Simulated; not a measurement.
# Bands of MoSeS along high-symmetry lines

A single layer of MoSeS with a hexagonal cell, 3.2 Å from its lowest to its highest nuclei, with a = 3.251 Å in the plane. These bands were taken from a PBE calculation by the program (a plane-wave cutoff of 420 eV and 9 × 9 × 1 k-points). Zero is the top of the valence band.

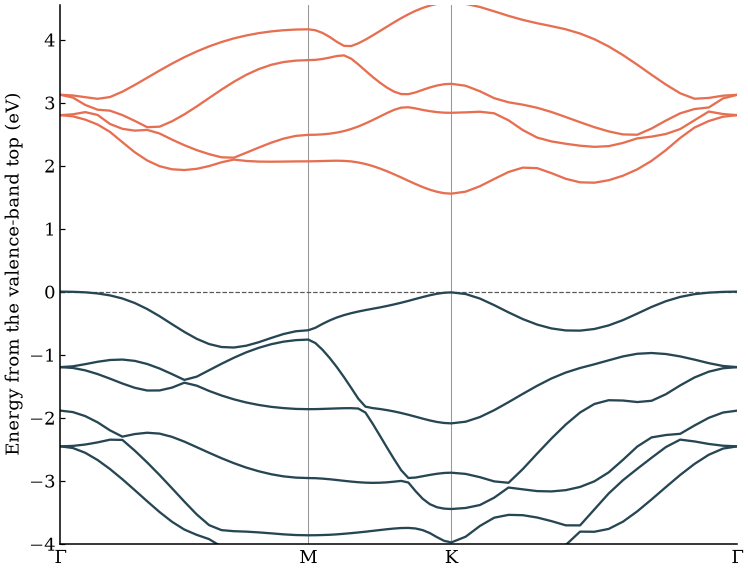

**Where on the path is the highest filled state?** At Γ. Another maximum, at K, lies only 12 meV lower.

**Where is the bottom of the conduction band?** At K.

**Is the gap on this path direct, and how large is it?** Indirect, 1.55 eV; the smallest vertical gap is 1.57 eV.

Gaps from PBE tend to fall short of measured ones, often by a third or more. Spin–orbit coupling isn't included.

The run (SCF and bands, PBE, MoSeS, 3 atoms, k-mesh 9×9×1, cutoff 420 eV) took 7.4 s on 4 threads of Arm Neoverse V2, shared host.
